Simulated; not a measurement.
Run report: CdSiC, geometry relaxation (part 1 of 3)

- system: CdSiC (interface cell, 12 atoms in the cell)
- method: DFT PBEsol, scalar-relativistic, plane waves, PAW, no spin polarisation

The structure derives from an entry of the Crystallography Open Database. It belongs to a series of runs on one base structure; here: film shifted by (0, 0) in the plane.

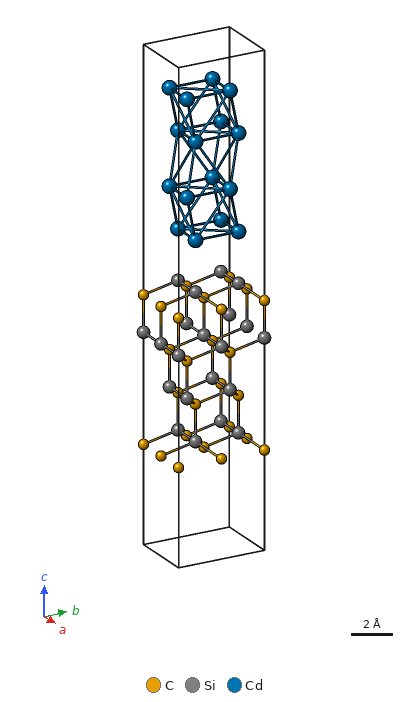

**Figure 1.** The structure as given in the input (ball-and-stick view of the 2 × 2 repeat of the cell, with the vacuum cut short, seen slightly off an axis). An atom can appear more than once, as a periodic image.

**Results in brief**

```tsv
quantity	value
outcome	converged
electrons treated	112
free energy	−36207.9797 eV
work function, top face	4.01 eV
work function, bottom face	5.73 eV
Fermi energy	5.770 eV
gap on the k-point mesh	none (metallic)
final volume	273.20 Å³
work function (upper face)	4.01 eV
largest force (length of the vector) at the end	0.010 eV/Å
hardware	4 threads of Intel Xeon @ 2.50GHz (Skylake/Cascade Lake), 32 GiB of memory available, shared host
wall time	64 s (CPU time 4.1 min)
peak memory	0.97 GiB
```

**Remarks**

Warnings of the run: the exchange-correlation potential is rough where the density is thin.

**Input**
```yaml
crystal:
  lattice:
    - [3.0806203186, 0.0, 0.0]
    - [-1.5403101593, 2.6678954553, 0.0]
    - [0.0, 0.0, 33.2408418044]
  atoms:
    - { symbol: C, position: [0.0, 0.0, 0.225626055] }
    - { symbol: Si, position: [0.3333333333, 0.6666666667, 0.2445434155] }
    - { symbol: C, position: [0.3333333333, 0.6666666667, 0.3012954972] }
    - { symbol: Si, position: [0.6666666667, 0.3333333333, 0.3202128577] }
    - { symbol: C, position: [0.6666666667, 0.3333333333, 0.3769649393] }
    - { symbol: Si, position: [0.0, 0.0, 0.3958822999] }
    - { symbol: C, position: [0.0, 0.0, 0.4526343815] }
    - { symbol: Si, position: [0.3333333333, 0.6666666667, 0.4715517421] }
    - { symbol: Cd, position: [0.3333333333, 0.6666666667, 0.5500696092] }
    - { symbol: Cd, position: [0.6666666667, 0.3333333333, 0.6248377212] }
    - { symbol: Cd, position: [0.3333333333, 0.6666666667, 0.6996058331] }
    - { symbol: Cd, position: [0.6666666667, 0.3333333333, 0.774373945] }
basis:
  ecutwfc: 420
kpoints:
  mp_grid: { grid: [12, 12, 1] }
hamiltonian:
  xc: pbesol
scf:
  occupations: { method: gaussian, width: 0.1 }
output:
  forces: true
  eigenvalues: true
  populations: true
  write_density: true
  write_potential: true
  elf: true
  volumetric_format: npy
relax:
  adjacent_minimum: "off"
  f_tol: 0.03
  max_steps: 70
efield:
  axis: 3
  dipole_correction: true
  ramp_width: 0.04
```

Launched with:
```bash
dft run input.yaml --threads 4 --pin off --max-ram 10240MiB --backend cpu --events-out ev --progress --plain --runs-dir out
```

**Output**
```
Engine: dft, x86_64-unknown-linux-gnu
Pseudopotentials: kind: paw
Pseudopotential: C, paw, valence charge 4, recommended cutoff 420 eV (normal), C.paw
Pseudopotential: Si, paw, valence charge 4, recommended cutoff 420 eV (normal), Si.paw
Pseudopotential: Cd, paw, valence charge 20, recommended cutoff 420 eV (normal), Cd.paw
Functional definition: PBEsol
  exchange = pbesol_x
  correlation = pbesol_c
Crystal: 12 atoms, lattice volume = 273.199 Å³
Basis set: ecut = 420 eV, 5307 PW (Γ), exchange–correlation on 48×48×450 points (8 copies of the dense FFT grid, shifted against one another)
Bands: 68, of which v1, the nominal top of the filled ones, is band 56 counted from 1 (55 counted from 0)
Symmetry: 6 space group operations
Space group: P3m1 (ITA 156), of the structure as read, at distance tolerance 6.5e-5 Å
k-points: 19 of 144 (time reversal used)
Non-local potential: C, projectors of the file, l = 0: 2, l = 1: 2, l = 2: 1
Non-local potential: Si, projectors of the file, l = 0: 2, l = 1: 2, l = 2: 2
Non-local potential: Cd, projectors of the file, l = 0: 3, l = 1: 2, l = 2: 2, l = 3: 1
PAW form: soft (Blöchl's): semilocal exchange-correlation on the pseudo side does not see the compensation charge
PAW frozen core: C, regenerated for the run's functional, and the local potential with it (the file was generated under x = pbe(κ = 0.804, μ = 0.2195149727645171), c = pbe(β = 0.06672455060314922))
PAW frozen core: Si, regenerated for the run's functional, and the local potential with it (the file was generated under x = pbe(κ = 0.804, μ = 0.2195149727645171), c = pbe(β = 0.06672455060314922))
PAW frozen core: Cd, regenerated for the run's functional, and the local potential with it (the file was generated under x = pbe(κ = 0.804, μ = 0.2195149727645171), c = pbe(β = 0.06672455060314922))
PAW one-centre angular grid: C, 110 points (default); XC on 64 Gauss nodes
PAW one-centre angular grid: Si, 110 points (default); XC on 64 Gauss nodes
PAW one-centre angular grid: Cd, 590 points (default); XC on 64 Gauss nodes
Initial density: superposition of atomic densities (neutral atoms: chi_scale 0, normalization atom), corrected by the library's trained network
Initial wavefunctions: pseudopotential atomic-orbital guess
Functional: x = pbesol(κ = 0.804, μ = 0.12345679012345678), c = pbesol(β = 0.046)
SCF iter   1: F=—  HF=-36207.703010 eV  |F-HF|=—  |Δ(HF+E_count)|=         —  Δρ=5.53e-3  dr2=1.05e0  ethr=1.77e-3  p=0.134 e·Å  D=8.90e-2 V/Å  ΔV_dip=-2.96 eV  dr2_dipole=5.71e-1  V_vac-E_F(+/−)=4.41/7.36 eV  ⟨swp⟩=9.9  Hψ=6564  notcnv=0  defer=33
efield: sawtooth ramp at fractional position 0.9800 (placed from the atoms, in the widest stretch of the axis that holds none; the zero of the levels goes with the place), width 0.0400; the density the first Hamiltonian is built on has a dipole p = 0.134 e·Å; the dipole correction subtracts the counter field D = 8.90e-2 V/Å, which shifts the + side's vacuum level by -2.96 eV against the − side's; the planar-averaged density in the ramp window peaks in size at 1.3e-4 e/Å³
preconditioner: auto → LDOS  [metal: Δε(μ)=0.012 eV  Ē_g=11.116 eV  σ=0.100 eV  W_gap=0.07  n_scr=24 (ndim 8)  ℏωp=20.1 eV  f_vac=0.358  D(μ)=8.27/eV (n_scr^D=24)  β→1.0]
SCF iter   2: F=—  HF=-36207.699852 eV  |F-HF|=—  |Δ(HF+E_count)|=   3.16e-3  Δρ=1.02e-2  dr2=4.58e0  ethr=9.38e-4  p=0.135 e·Å  D=8.96e-2 V/Å  ΔV_dip=-2.98 eV  dr2_dipole=4.56e0  V_vac-E_F(+/−)=3.92/6.90 eV  ⟨swp⟩=3.6  Hψ=2361  notcnv=0  defer=112  recentre
SCF iter   3: F=—  HF=-36207.648568 eV  |F-HF|=—  |Δ(HF+E_count)|=   5.13e-2  Δρ=2.48e-3  dr2=3.28e-1  ethr=9.38e-4  p=0.127 e·Å  D=8.42e-2 V/Å  ΔV_dip=-2.80 eV  dr2_dipole=1.15e-1  V_vac-E_F(+/−)=4.18/6.98 eV  ⟨swp⟩=2.1  Hψ=1354  notcnv=0  defer=108
SCF iter   4: F=—  HF=-36207.637463 eV  |F-HF|=—  |Δ(HF+E_count)|=   1.11e-2  Δρ=3.24e-3  dr2=1.57e-1  ethr=2.93e-4  p=0.122 e·Å  D=8.06e-2 V/Å  ΔV_dip=-2.68 eV  dr2_dipole=6.06e-2  V_vac-E_F(+/−)=4.08/6.76 eV  ⟨swp⟩=1.2  Hψ=1454  notcnv=0  defer=93
SCF iter   5: F=—  HF=-36207.633762 eV  |F-HF|=—  |Δ(HF+E_count)|=   3.70e-3  Δρ=3.15e-3  dr2=2.26e-1  ethr=1.40e-4  p=0.119 e·Å  D=7.91e-2 V/Å  ΔV_dip=-2.63 eV  dr2_dipole=1.73e-1  V_vac-E_F(+/−)=4.07/6.70 eV  ⟨swp⟩=1.7  Hψ=1392  notcnv=0  defer=93
SCF iter   6: F=—  HF=-36207.628675 eV  |F-HF|=—  |Δ(HF+E_count)|=   5.09e-3  Δρ=2.36e-3  dr2=1.63e-1  ethr=1.40e-4  p=0.115 e·Å  D=7.59e-2 V/Å  ΔV_dip=-2.52 eV  dr2_dipole=1.48e-1  V_vac-E_F(+/−)=4.06/6.59 eV  ⟨swp⟩=1.9  Hψ=1471  notcnv=0  defer=93
SCF iter   7: F=—  HF=-36207.626022 eV  |F-HF|=—  |Δ(HF+E_count)|=   2.65e-3  Δρ=1.04e-3  dr2=8.08e-3  ethr=1.40e-4  p=0.111 e·Å  D=7.34e-2 V/Å  ΔV_dip=-2.44 eV  dr2_dipole=3.81e-3  V_vac-E_F(+/−)=4.09/6.53 eV  ⟨swp⟩=1.3  Hψ=1266  notcnv=0  defer=93
SCF iter   8: F=—  HF=-36207.625640 eV  |F-HF|=—  |Δ(HF+E_count)|=   3.82e-4  Δρ=4.15e-4  dr2=1.17e-2  ethr=7.21e-6  p=0.111 e·Å  D=7.33e-2 V/Å  ΔV_dip=-2.44 eV  dr2_dipole=1.09e-2  V_vac-E_F(+/−)=4.09/6.52 eV  ⟨swp⟩=2.1  Hψ=1817  notcnv=0  defer=108
SCF iter   9: F=—  HF=-36207.625528 eV  |F-HF|=—  |Δ(HF+E_count)|=   1.12e-4  Δρ=2.30e-4  dr2=6.88e-3  ethr=7.21e-6  p=0.111 e·Å  D=7.36e-2 V/Å  ΔV_dip=-2.45 eV  dr2_dipole=6.26e-3  V_vac-E_F(+/−)=4.08/6.53 eV  ⟨swp⟩=1.0  Hψ=1184  notcnv=0  defer=108
SCF iter  10: F=—  HF=-36207.625474 eV  |F-HF|=—  |Δ(HF+E_count)|=   5.34e-5  Δρ=5.08e-5  dr2=2.68e-4  ethr=6.15e-6  p=0.112 e·Å  D=7.39e-2 V/Å  ΔV_dip=-2.46 eV  dr2_dipole=2.31e-4  V_vac-E_F(+/−)=4.08/6.54 eV  ⟨swp⟩=1.0  Hψ=1184  notcnv=0  defer=108
SCF iter  11: F=-36207.625477 eV  HF=-36207.625483 eV  |F-HF|=5.39e-6  |Δ(HF+E_count)|=   8.38e-6  Δρ=3.75e-5  dr2=6.97e-6  ethr=2.01e-8  p=0.112 e·Å  D=7.39e-2 V/Å  ΔV_dip=-2.46 eV  dr2_dipole=5.75e-8  V_vac-E_F(+/−)=4.08/6.54 eV  ⟨swp⟩=25.1  Hψ=14296  notcnv=0
SCF 1 converged in 11 iterations: F = -36207.625477 eV  dr2 = 6.97e-6
  greatest PAW one-centre occupation: 1.000 electrons in one spin orbital (limit 2), on the Cd atom at site 8 (counted from 0), in its partial waves of l = 0
relax step   1: F+E_penalty+E_count = -36207.62547738 eV  Δ(F+E_penalty+E_count) = +0.000e0 eV  max|allowed force component| = 2.795e0 eV/Å  Δτ_max = 0.0000 Å  (11 SCF iters, dr2 threshold 2.25e-5 eV, accepted)
Initial density: handed on by an earlier stage of this run
Initial wavefunctions: those handed on with the density
iter 1 solved again at ethr=2.54e-4 eV; its pass at ethr=3.10e-3 eV (dr2=2.84e-1 eV) is discarded
SCF iter   1: F=—  HF=-36207.926423 eV  |F-HF|=—  |Δ(HF+E_count)|=         —  Δρ=7.60e-3  dr2=2.90e-1  ethr=2.54e-4  p=0.112 e·Å  D=7.39e-2 V/Å  ΔV_dip=-2.46 eV  dr2_dipole=1.37e-1  V_vac-E_F(+/−)=4.06/6.51 eV  ⟨swp⟩=1.7  Hψ=4578  notcnv=0  defer=82
efield: sawtooth ramp at fractional position 0.9800 (handed on by an earlier solve), width 0.0400; the density the first Hamiltonian is built on has a dipole p = 0.112 e·Å; the dipole correction subtracts the counter field D = 7.39e-2 V/Å, which shifts the + side's vacuum level by -2.46 eV against the − side's; the planar-averaged density in the ramp window peaks in size at 7.6e-7 e/Å³
preconditioner: auto → LDOS  [metal: Δε(μ)=0.006 eV  Ē_g=11.251 eV  σ=0.100 eV  W_gap=0.04  n_scr=24 (ndim 8)  ℏωp=20.1 eV  f_vac=0.359  D(μ)=10.14/eV (n_scr^D=92)  β→1.0]
SCF iter   2: F=—  HF=-36207.886912 eV  |F-HF|=—  |Δ(HF+E_count)|=   3.95e-2  Δρ=4.71e-3  dr2=1.02e-1  ethr=2.54e-4  p=0.106 e·Å  D=6.99e-2 V/Å  ΔV_dip=-2.32 eV  dr2_dipole=3.53e-2  V_vac-E_F(+/−)=4.02/6.35 eV  ⟨swp⟩=2.8  Hψ=2043  notcnv=0  defer=82
SCF iter   3: F=—  HF=-36207.877466 eV  |F-HF|=—  |Δ(HF+E_count)|=   9.45e-3  Δρ=1.43e-3  dr2=1.26e-2  ethr=9.06e-5  p=0.104 e·Å  D=6.89e-2 V/Å  ΔV_dip=-2.29 eV  dr2_dipole=1.04e-4  V_vac-E_F(+/−)=4.04/6.33 eV  ⟨swp⟩=2.2  Hψ=1970  notcnv=0  defer=89
SCF iter   4: F=—  HF=-36207.876537 eV  |F-HF|=—  |Δ(HF+E_count)|=   9.29e-4  Δρ=1.02e-3  dr2=7.45e-3  ethr=1.12e-5  p=0.102 e·Å  D=6.75e-2 V/Å  ΔV_dip=-2.25 eV  dr2_dipole=6.88e-4  V_vac-E_F(+/−)=4.03/6.27 eV  ⟨swp⟩=2.2  Hψ=1961  notcnv=0  defer=110
SCF iter   5: F=—  HF=-36207.876253 eV  |F-HF|=—  |Δ(HF+E_count)|=   2.84e-4  Δρ=9.35e-4  dr2=4.78e-3  ethr=6.66e-6  p=0.099 e·Å  D=6.54e-2 V/Å  ΔV_dip=-2.17 eV  dr2_dipole=1.54e-3  V_vac-E_F(+/−)=4.03/6.20 eV  ⟨swp⟩=2.1  Hψ=1817  notcnv=0  defer=108
SCF iter   6: F=—  HF=-36207.875841 eV  |F-HF|=—  |Δ(HF+E_count)|=   4.12e-4  Δρ=6.09e-4  dr2=2.66e-3  ethr=4.27e-6  p=0.096 e·Å  D=6.34e-2 V/Å  ΔV_dip=-2.11 eV  dr2_dipole=1.24e-3  V_vac-E_F(+/−)=4.02/6.12 eV  ⟨swp⟩=2.1  Hψ=1735  notcnv=0  defer=108
SCF iter   7: F=—  HF=-36207.875897 eV  |F-HF|=—  |Δ(HF+E_count)|=   5.62e-5  Δρ=5.06e-4  dr2=2.20e-3  ethr=2.37e-6  p=0.095 e·Å  D=6.27e-2 V/Å  ΔV_dip=-2.09 eV  dr2_dipole=8.90e-4  V_vac-E_F(+/−)=4.02/6.11 eV  ⟨swp⟩=1.7  Hψ=1301  notcnv=0  defer=106
SCF iter   8: F=—  HF=-36207.875847 eV  |F-HF|=—  |Δ(HF+E_count)|=   5.03e-5  Δρ=2.90e-4  dr2=5.58e-4  ethr=1.96e-6  p=0.094 e·Å  D=6.25e-2 V/Å  ΔV_dip=-2.08 eV  dr2_dipole=5.22e-7  V_vac-E_F(+/−)=4.02/6.10 eV  ⟨swp⟩=1.9  Hψ=1202  notcnv=0  defer=106
SCF iter   9: F=—  HF=-36207.875808 eV  |F-HF|=—  |Δ(HF+E_count)|=   3.89e-5  Δρ=1.73e-4  dr2=2.84e-4  ethr=4.99e-7  p=0.095 e·Å  D=6.28e-2 V/Å  ΔV_dip=-2.09 eV  dr2_dipole=7.15e-6  V_vac-E_F(+/−)=4.02/6.11 eV  ⟨swp⟩=2.0  Hψ=1871  notcnv=0  defer=106
SCF iter  10: F=—  HF=-36207.875804 eV  |F-HF|=—  |Δ(HF+E_count)|=   3.69e-6  Δρ=1.38e-4  dr2=1.91e-4  ethr=2.54e-7  p=0.096 e·Å  D=6.34e-2 V/Å  ΔV_dip=-2.11 eV  dr2_dipole=5.18e-5  V_vac-E_F(+/−)=4.02/6.13 eV  ⟨swp⟩=2.1  Hψ=1897  notcnv=0  defer=106
SCF iter  11: F=-36207.875716 eV  HF=-36207.875786 eV  |F-HF|=7.03e-5  |Δ(HF+E_count)|=   1.85e-5  Δρ=6.90e-5  dr2=5.57e-5  ethr=8.93e-8  p=0.096 e·Å  D=6.36e-2 V/Å  ΔV_dip=-2.11 eV  dr2_dipole=2.61e-5  V_vac-E_F(+/−)=4.02/6.14 eV  ⟨swp⟩=21.5  Hψ=13806  notcnv=0
SCF 2 converged in 11 iterations: F = -36207.875716 eV  dr2 = 5.57e-5
relax step   2: F+E_penalty+E_count = -36207.87571568 eV  Δ(F+E_penalty+E_count) = -2.502e-1 eV  max|allowed force component| = 1.711e0 eV/Å  Δτ_max = 0.1173 Å  (11 SCF iters, dr2 threshold 1.00e-4 eV, accepted)
```
